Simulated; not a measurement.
# The substitutional impurity Cd_Ga in GaN (P6_3mc) at charge −1, part 2 of 2

Aim: the structure, spin and electronic states of Cd_Ga in GaN (P6_3mc) with charge −1. The model is a cell of 72 host atoms with 1 Ga taken out and 1 Cd put in.

Plane-wave PAW DFT, r2SCAN; relaxation and single points of a defect supercell at fixed charge in a uniform background.

So far: Set-up; Relaxing the atoms, r2SCAN.

### 3. Single point on the relaxed structure

Level of this step: plane-wave PAW DFT, r2SCAN; single point of a charged defect supercell on the structure relaxed with r2SCAN; PAW set soft_1.

Defect states can disperse in a cell of this size, so the energy is taken again at a 2×2×2 shifted mesh, on the relaxed structure. This run also reports how far each state near the gap is spread.

The sampling is now a 2×2×2 shifted mesh.

qm1.point/input.yaml

```yaml
crystal:
  checkpoint: "../qm1.relax.run"
  host: checkpoint
total_charge: -1
basis:
  ecutwfc: 500
  xc_grid: 2
hamiltonian:
  xc: r2scan
  pseudopotentials: { kind: paw, paw: { folder: soft_1 } }
kpoints:
  mp_grid: { grid: [2, 2, 2], shift: [0.5, 0.5, 0.5] }
scf:
  occupations: { method: fermi_dirac, width: 0.01 }
  max_iter: 100
output:
  forces: true
  eigenvalues: true
  charged_corrections:
    epsilon: [5.83, 5.83, 6.02]
    static_epsilon: [10.1, 10.1, 11.19]
    defect_position: [0.444444, 0.555556, 0.499553]
  eigenstates: { localisation: true }
  populations: true
  band_densities: [{ bands: [v1, v1] }, { bands: [c1, c1] }]
  write_density: true
  write_potential: true
  volumetric_format: npy
  elf: true
checkpoint:
  read: "../qm1.relax.run"
  write: "../qm1.point.run"
  compress: false
  write_wavefunctions: false
  write_every: 100000
```

Started as:

```
$ dft run input.yaml --threads 4 --pin off --max-ram 15073MiB --backend cpu --events-out ev --progress --plain --runs-dir out
```

Numbers of over 12 decimals in the logs are rounded to 6 here.

Output:

```text
[...]
crystal.checkpoint: the structure is that of <dir>, a `relax` run, at its step 5: its result, under r2scan at a charge of -1 e; 72 atoms read, 0 with a starting moment; crystal.structure_sha256 for this input is
[...]
Crystal: 72 atoms, lattice volume = 818.845 Å³
Basis set: ecut = 500 eV, 20899 PW (Γ), exchange–correlation on 144×144×160 points (8 copies of the dense FFT grid, shifted against one another)
Bands: 400, of which v1, the nominal top of the filled ones, is band 328 counted from 1 (327 counted from 0)
Symmetry: 1 space group operations
[...]
k-points: 4 of 8 (time reversal used)
[...]
Stability of the state it starts from, as read at its close in the unpolarized treatment: not read negative (Ritz values of 1 − χ₀K, real part plus size of imaginary part, from 1.1 to 1.4, by its mixing steps under no symmetry)
[...]
SCF iter   7: F=-154814.101321 eV  HF=-154814.101321 eV  |F-HF|=3.13e-8  |Δ(HF+E_count)|=   6.78e-8  Δρ=2.68e-6  dr2=5.30e-8  dr2_τ=7.46e-9  ethr=1.52e-11  ⟨swp⟩=8.0  Hψ=10365  notcnv=0
SCF 1 converged in 7 iterations: F = -154814.101321 eV  dr2 = 5.30e-8
[...]
SCF converged after 7 iterations
Free energy (F): -154814.101321 eV
[...]
Internal energy: -154814.101321 eV  (E = F + TS)
E sigma→0 (E₀):  -154814.101321 eV
Fermi energy:    11.391688 eV
[...]
--- Forces (eV/Å), atoms counted from 1 ---
  atom   1  Ga    -0.01364312     0.00073193    -0.00077094
  atom   2  Ga    -0.01012549    -0.02515883     0.00323218
  [... 7 atoms left out ...]
  atom  10  Ga     0.01068177    -0.00710737     0.00374235
  atom  11  N     -0.01452438     0.04459013    -0.04010060
  [... 14 atoms left out ...]
  atom  26  Ga     0.01518587     0.00986953     0.00281598
  [... 7 atoms left out ...]
  atom  34  Cd     0.02947272    -0.02587262     0.02186174
  atom  35  N      0.06567784    -0.03607651    -0.01408987
  [... 4 atoms left out ...]
  atom  40  N     -0.01842973     0.01504843     0.05955731
  [... 1 atom left out ...]
  atom  42  Ga     0.01394496    -0.00903006     0.00317208
  atom  43  N     -0.03788864     0.00042921    -0.03569490
  [... 14 atoms left out ...]
  atom  58  Ga    -0.00277849    -0.01662333    -0.00301920
  [... 14 atoms left out ...]
  max |Σ_I F_I| component: 5.57e-3 eV/Å
[...]
F Makov-Payne    = n/a  (the rows are of the electrons' constant alone; dft place-levels tells what screens the charge)
[...]
--- Band table (eV) ---
[...]
[... further k-points left out ...]
--- Löwdin populations: 72 sites ---
  site symbol       q [e]
     0     Ga     12.1595
     1     Ga     12.1852
  [... 7 atoms left out ...]
     9     Ga     12.1863
    10      N      5.9636
  [... 14 atoms left out ...]
    25     Ga     12.1851
  [... 7 atoms left out ...]
    33     Cd     18.4715
    34      N      5.9642
  [... 4 atoms left out ...]
    39      N      5.9584
  [... 1 atom left out ...]
    41     Ga     12.1864
    42      N      5.9637
  [... 14 atoms left out ...]
    57     Ga     12.1852
  [... 14 atoms left out ...]
  spilling = 0.001976 (of n_electrons = 656.000000)
--- Band densities, each state counted as filled ---
  window                                       electrons  max residual (eV)  cut levels
  bands: [v1, v1]                               2.000000             2.2e-9           0
  bands: [c1, c1]                               2.000000             1.4e-4           0
```

The job ended after 2.8 min (4 threads of Arm Neoverse V2, shared host; peak memory 7.2 GiB).

Under r2SCAN at a 2×2×2 shifted mesh the largest force component on this structure is 0.07 eV/Å.

From eigenstates.tsv, first k-point; energies on the run's zero. The participation number counts the atoms that a state is spread over, of 72; bands count from 0.

```csv
spin,band,energy (eV),occupation,participation,largest share on,share
both,322,9.022,2.00,42.8,N19,0.04
both,323,9.139,2.00,44.8,N43,0.04
both,324,9.207,2.00,44.1,N11,0.04
both,325,9.385,2.00,14.6,N11,0.19
both,326,9.612,2.00,10.6,N40,0.26
both,327,9.783,2.00,9.1,N35,0.26
both,328,13.483,0.00,68.9,N24,0.02
both,329,14.261,0.00,60.4,N64,0.03
both,330,14.295,0.00,60.1,N55,0.03
both,331,14.577,0.00,67.7,Ga53,0.02
both,332,14.599,0.00,65.7,Ga6,0.03
```

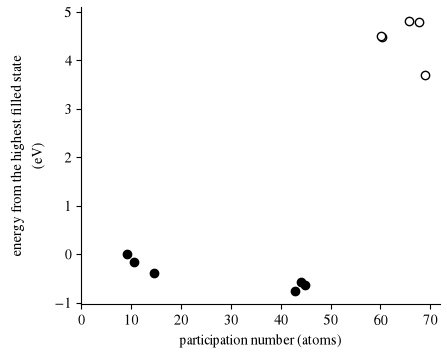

States next to the filling edge at the first k-point: energy against spread. Filled marks are occupied, open marks empty.

Under r2SCAN at the first k-point of a 2×2×2 shifted mesh, the highest filled state is spread over 9 of 72 atoms, and the lowest empty one, 3.70 eV above it, is spread over 69 of 72 atoms.

Valence electrons by atom (Löwdin), nearest atoms first, with the excess over far atoms of the same element, which can also hold differences between inequivalent host sites (the log counts sites from 0):

| atom | distance from the centre (Å) | electrons | excess |
| --- | --- | --- | --- |
| Cd34 | 0.02 | 18.471 | - |
| N35 | 2.15 | 5.964 | 0.134 |
| N11 | 2.15 | 5.964 | 0.134 |
| N43 | 2.17 | 5.964 | 0.134 |
| N40 | 2.19 | 5.958 | 0.129 |
| Ga2 | 3.18 | 12.185 | 0.027 |
| Ga26 | 3.19 | 12.185 | 0.027 |
| Ga10 | 3.19 | 12.186 | 0.028 |

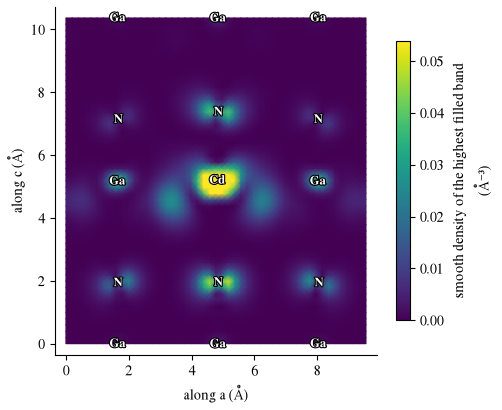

Smooth density of the highest filled band in the ac plane at fractional y = 0.556, through the centre, with atoms of Ga and N and Cd within 0.45 Å of it.

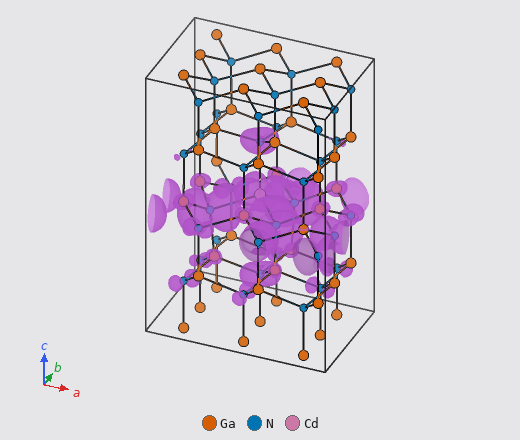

Surface of smooth density of the highest filled band = 0.011 Å⁻³, which holds about 70 % of the integral of its size.

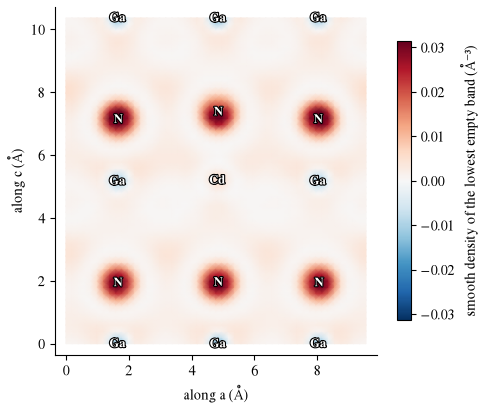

Smooth density of the lowest empty band in the ac plane at fractional y = 0.556, through the centre, with atoms of Ga and N and Cd within 0.45 Å of it.

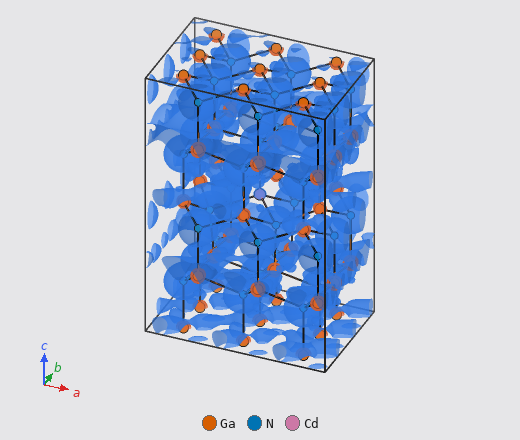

Surfaces of smooth density of the lowest empty band = ±0.0032 Å⁻³, which hold about 50 % of the integral of its size. The two colours are the two signs.

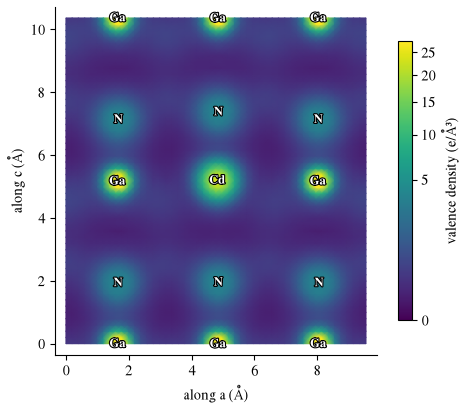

Valence density in the ac plane at fractional y = 0.556, through the centre, with atoms of Ga and N and Cd within 0.45 Å of it. It is the smooth field of the valence electrons, not physical close to the nuclei. The colour scale is stretched toward low values.

From the caveats of place-levels on the r2SCAN run of this state at a 2×2×2 shifted mesh, each cut to its opening words:

- charge −1: it parts from the run at its places by a charge that spreads by about 2 Å along one vector (1.4 Å or more is wide), by its potential at epsilon [5.83, 5.83, [...]
- charge −1: its alignment with the host at atomic sites is doubtful: the mean over the far sites moves by +0.0589 eV from their farther parts to their nearer, more than [...]

### 4. What came out

```
charge                                                                 : −1
total moment                                                           : none, the run has no spin polarisation
energy gained in the first finished relaxation of this state as set up : 3.75 eV, from the randomly displaced start
largest displacement from the ideal sites                              : 0.24 Å
neighbours of Cd34                                                     : N 2.16, N 2.16, N 2.16, N 2.17, Ga 3.18, Ga 3.18, Ga 3.19, Ga 3.19, Ga 3.19, Ga 3.19, Ga 3.20, Ga 3.20, Ga 3.20, Ga 3.21 Å
move of Cd34 off its site                                              : 0.02 Å
highest filled state at the first k-point                              : spread over 9 of 72 atoms
lowest empty state at the first k-point                                : 3.70 eV above it, spread over 69 of 72 atoms
```

**Reading.** At charge −1 the cell relaxes by 3.75 eV from its start (a figure that depends in part on that start) in its first finished relaxation; after the last one (r2SCAN) atoms stand up to 0.24 Å from the ideal sites; at the first k-point the highest filled state is spread over 9 of 72 atoms and the lowest empty one lies 3.70 eV above it. place-levels (r2SCAN) holds charge −1 at 0 μB, and puts (0/−1) at 0.35 eV above the valence top, with a gap of 2.35 eV. The energy fell by 3.754 eV from the randomly displaced start; against the sites as typed, N40 ends farthest off, by 0.24 Å, once the mean shift is taken out. Against a neutral run at the same places, place-levels reads the difference in charge as wide (1.99 Å where it is widest against the cell, wide from 1.43 Å); the carrier so read can be that of either run. Keep in mind: r2SCAN makes the gap too small and tends to spread out bound carriers; spin–orbit coupling, which can matter with heavy atoms, is left out.

[Logs are printed without paths, hosts, clocks, repeated set-up lines and the standing remarks that a program may print on its own settings, such as how far it seeks lower states.]

[Hosts, paths, dates, database ids (printed as entryN), source tags and the programs' standing remarks are cut or masked in the printed files.]

[A defect's name tells the site on which it was built; relaxed atoms can leave that site.]

[For some hosts the program warned that the k-mesh of the response run may be too coarse for force constants and the static dielectric constant; such warnings are not shown here.]
